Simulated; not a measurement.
Single-point calculation, with input and output: BaS

BaS (2 atoms in the cell), computed with DFT, r2SCAN, PAW with the program's default frozen-core files, scalar-relativistic; levels and slopes on a fine mesh, no spin polarisation.

The structure derives from an entry of the Crystallography Open Database. Figures and captions count atoms from 1; the log counts them from 0 in places.

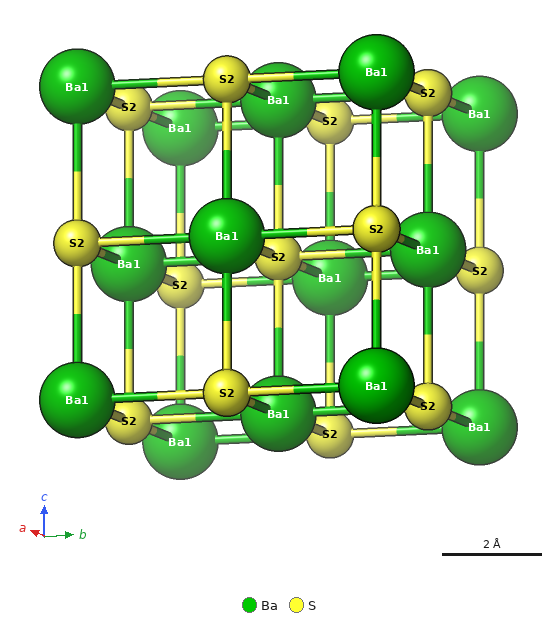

The input geometry (ball-and-stick view of the cell 4 times as large as that of the calculation, set on its symmetry axes, seen at an oblique angle; atoms are numbered from 1 in the order of the input).

The input:
```yaml
crystal:
  lattice:
    - [3.21269645429, 3.21269645429, 0.0]
    - [-3.21269645429, 3.21269645429, 0.0]
    - [0.0, 3.21269645429, 3.21269645429]
  atoms:
    - { symbol: Ba, position: [0.0, 0.0, 0.0] }
    - { symbol: S, position: [0.5, 0.5, 0.0] }
kpoints:
  mp_grid: { grid: [6, 6, 6] }
scf:
  occupations: { method: fixed }
hamiltonian:
  xc: r2scan
  pseudopotentials: { kind: paw }
output:
  forces: true
  stress: true
  eigenvalues: true
  eigenstates:
    nscf_kmesh: { grid: [10, 10, 10] }
    de_dk: true
    e_range: [-9, 12.57874317883]
checkpoint:
  write: ck
  write_wavefunctions: false
```

Launch command:
```bash
dft run input.yaml --threads 1 --pin off --max-ram 3072MiB --backend cpu --events-out ev --progress --plain --runs-dir out
```

What the program printed:
```
Engine: dft, x86_64-unknown-linux-gnu
Pseudopotentials: kind: paw
Pseudopotential: Ba, paw, valence charge 10, recommended cutoff 500 eV (meta_gga), Ba.paw
Pseudopotential: S, paw, valence charge 6, recommended cutoff 500 eV (meta_gga), S.paw
Functional definition: r2SCAN
  parameter k0 = 0.174
  parameter k1 = 0.065
  parameter a1 = 4.9479
  exchange = r2scan_x(k0 = k0, k1 = k1, a1 = a1)
  correlation = r2scan_c
Crystal: 2 atoms, lattice volume = 66.319 Å³
Basis set: ecut = 500 eV, 1687 PW (Γ), exchange–correlation on 144×144×144 points (64 copies of the dense FFT grid, shifted against one another)
Bands: 12, of which v1, the nominal top of the filled ones, is band 8 counted from 1 (7 counted from 0)
Symmetry: 48 space group operations
Space group: Fm-3m (ITA 225), of the structure as read, at distance tolerance 4.0e-5 Å
k-points: 16 of 216
Non-local potential: Ba, projectors of the file, l = 0: 3, l = 1: 2, l = 2: 2, l = 3: 2
Non-local potential: S, projectors of the file, l = 0: 2, l = 1: 2, l = 2: 2
PAW form: soft (Blöchl's): semilocal exchange-correlation on the pseudo side does not see the compensation charge
PAW frozen core: Ba, regenerated for the run's functional (the file was generated under x = pbe(κ = 0.804, μ = 0.2195149727645171), c = pbe(β = 0.06672455060314922))
PAW frozen core: S, regenerated for the run's functional (the file was generated under x = pbe(κ = 0.804, μ = 0.2195149727645171), c = pbe(β = 0.06672455060314922))
PAW one-centre angular grid: Ba, 302 points (default); XC on 160 Gauss nodes
PAW one-centre angular grid: S, 302 points (default); XC on 160 Gauss nodes
Initial density: superposition of atomic densities (neutral atoms: chi_scale 0, normalization atom), corrected by the library's trained network
Initial wavefunctions: pseudopotential atomic-orbital guess
Functional: x = r2scan, c = r2scan; τ floored in thin density (d = 2e-4 eV/Å³)
SCF iter   1: F=—  HF=-6875.080478 eV  |F-HF|=—  |Δ(HF+E_count)|=         —  Δρ=3.88e-3  dr2=1.01e-2  dr2_τ=5.29e-3  ethr=1.77e-3  ⟨swp⟩=5.7  Hψ=1153  notcnv=0  defer=23
preconditioner: auto → none  [insulator: Δε(μ)=2.623 eV  Ē_g=12.646 eV  n_scr=14 (ndim 8)  ℏωp=17.1 eV  f_vac=0.000  ε∞_Penn≈2.8]
SCF iter   2: F=—  HF=-6875.131255 eV  |F-HF|=—  |Δ(HF+E_count)|=   5.08e-2  Δρ=1.79e-3  dr2=1.21e-3  dr2_τ=1.63e-4  ethr=6.29e-5  ⟨swp⟩=3.0  Hψ=524  notcnv=0  defer=28
SCF iter   3: F=—  HF=-6875.131466 eV  |F-HF|=—  |Δ(HF+E_count)|=   2.11e-4  Δρ=5.95e-4  dr2=2.39e-4  dr2_τ=2.66e-5  ethr=7.58e-6  ⟨swp⟩=2.4  Hψ=345  notcnv=0  defer=28
SCF iter   4: F=—  HF=-6875.131478 eV  |F-HF|=—  |Δ(HF+E_count)|=   1.21e-5  Δρ=2.04e-4  dr2=1.70e-5  dr2_τ=1.86e-6  ethr=1.49e-6  ⟨swp⟩=2.2  Hψ=285  notcnv=0  defer=28
SCF iter   5: F=—  HF=-6875.131487 eV  |F-HF|=—  |Δ(HF+E_count)|=   9.06e-6  Δρ=4.18e-5  dr2=8.22e-7  dr2_τ=4.89e-8  ethr=1.06e-7  ⟨swp⟩=2.8  Hψ=321  notcnv=0  defer=16
SCF iter   6: F=—  HF=-6875.131488 eV  |F-HF|=—  |Δ(HF+E_count)|=   7.70e-7  Δρ=3.63e-6  dr2=7.98e-9  dr2_τ=2.39e-10  ethr=5.14e-9  ⟨swp⟩=2.9  Hψ=319  notcnv=0  defer=4
SCF iter   7: F=—  HF=-6875.131488 eV  |F-HF|=—  |Δ(HF+E_count)|=   1.20e-8  Δρ=3.33e-7  dr2=1.34e-10  dr2_τ=1.48e-11  ethr=4.98e-11  ⟨swp⟩=2.0  Hψ=307  notcnv=0  defer=4
SCF iter   8: F=-6875.131488 eV  HF=-6875.131488 eV  |F-HF|=3.64e-12  |Δ(HF+E_count)|=  2.04e-10  Δρ=6.52e-8  dr2=4.19e-12  dr2_τ=1.66e-13  ethr=1.00e-12  ⟨swp⟩=8.5  Hψ=1403  notcnv=0
SCF 1 converged in 8 iterations: F = -6875.131488 eV  dr2 = 4.19e-12
  greatest PAW one-centre occupation: 0.949 electrons in one spin orbital (limit 2), on the Ba atom at site 0 (counted from 0), in its partial waves of l = 0
```

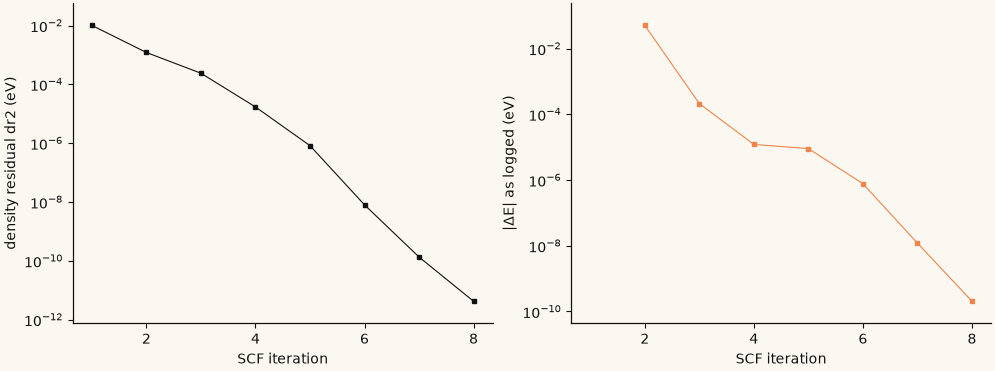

Convergence of the self-consistent field: density residual dr2 and size of the energy change against the SCF iteration. The residual falls at every step.

```
NSCF: frozen V_eff on 47 k-points
SCF converged after 8 iterations
Free energy (F): -6875.131488 eV
Harris-Foulkes:  -6875.131488 eV  (|F-HF|=3.64e-12)
Internal energy: -6875.131488 eV  (E = F + TS)
E sigma→0 (E₀):  -6875.131488 eV
Fermi energy:    5.390077 eV
--- Per-component energies (eV) ---
  E_band       = -61.974797
  E_kinetic    = 275.971013
  E_local      = -407.384706  (includes V_loc(G=0)·N_el)
  E_nonlocal   = 83.693079
  E_hartree    = 129.063530
  E_xc         = -250.177666
  E_vxc        = -243.753967  (∫ρ·V_xc dr)
  E_paw        = -5861.033985  (= ΣΔE_a)
  E_vpaw       = -40.315426  (= ΣTr[D̂ρ^β])
  E_aug_tail   = 0.000000  (compensation charges beyond the density's cutoff)
  E_vtau       = 11.688142  (kinetic-family band-sum trace: ∫τ·v_τ [+ j·A + Jᵃ·Aᵃ] dr)
  E_ewald      = -845.223401
  E_core_change = -0.039351  (= ΣΔE_core)
  E_smearing   = -0.000000  (= −TS)
  E_closure    = -0.000000  (closes the sum)
  Σ components = -6875.131488   (vs F -6875.131488, Δ=0.00e0)
--- Forces (eV/Å), atoms counted from 1 ---
  atom   1  Ba     0.00000000     0.00000000    -0.00000000
  atom   2  S      0.00000000     0.00000000     0.00000000
  max |Σ_I F_I| component: 1.81e-30 eV/Å
--- Stress (GPa, compression-positive) ---
       -0.007425       0.000000       0.000000
       -0.000000      -0.007425      -0.000000
       -0.000000       0.000000      -0.007425
  P = ⅓ Tr σ = -0.0074 GPa (-0.074 kbar)
--- Band table (eV; the first three rows and the last of 16) ---
  k-point 0: bands = ["-21.3481", "-6.0062", "-6.0062", "-6.0062", "-5.3132", "5.3901", "5.3901", "5.3901", "9.6106", "9.7791", "9.7791", "9.7791"]
  k-point 1: bands = ["-21.3337", "-6.4666", "-6.0520", "-6.0520", "-4.7998", "4.4675", "5.2930", "5.2930", "9.1259", "10.2596", "10.6680", "10.6680"]
  k-point 2: bands = ["-21.3056", "-6.6285", "-6.1428", "-6.1428", "-4.8328", "4.3498", "5.2455", "5.2455", "8.2858", "11.2449", "11.5738", "12.5881"]
  k-point 15: bands = ["-21.2946", "-6.8077", "-6.2593", "-6.1690", "-4.5074", "4.2080", "4.7623", "4.8225", "10.2600", "10.3691", "12.5995", "12.8787"]
--- Fermi surface from the table of eigenstates not read: on its mesh, or on one of the eight of every second point, the electrons fill whole bands (an insulator's do; a metal wants a denser output.eigenstates.nscf_kmesh) ---
```

Summary:

| quantity | value |
| --- | --- |
| outcome | converged |
| space group (tolerance 0.01 Å) | Fm-3m (225) |
| electrons treated | 16 |
| free energy | −6875.1315 eV |
| Fermi energy | 5.390 eV |
| gap on the k-point mesh | 2.58 eV |
| pressure | −0.01 GPa |
| largest force (length of the vector) | under 0.001 eV/Å |
| hardware | 1 thread of Intel Xeon (Granite Rapids), 64 GiB of memory available, shared host |
| wall time | 3.3 s |
| peak memory | 0.55 GiB |
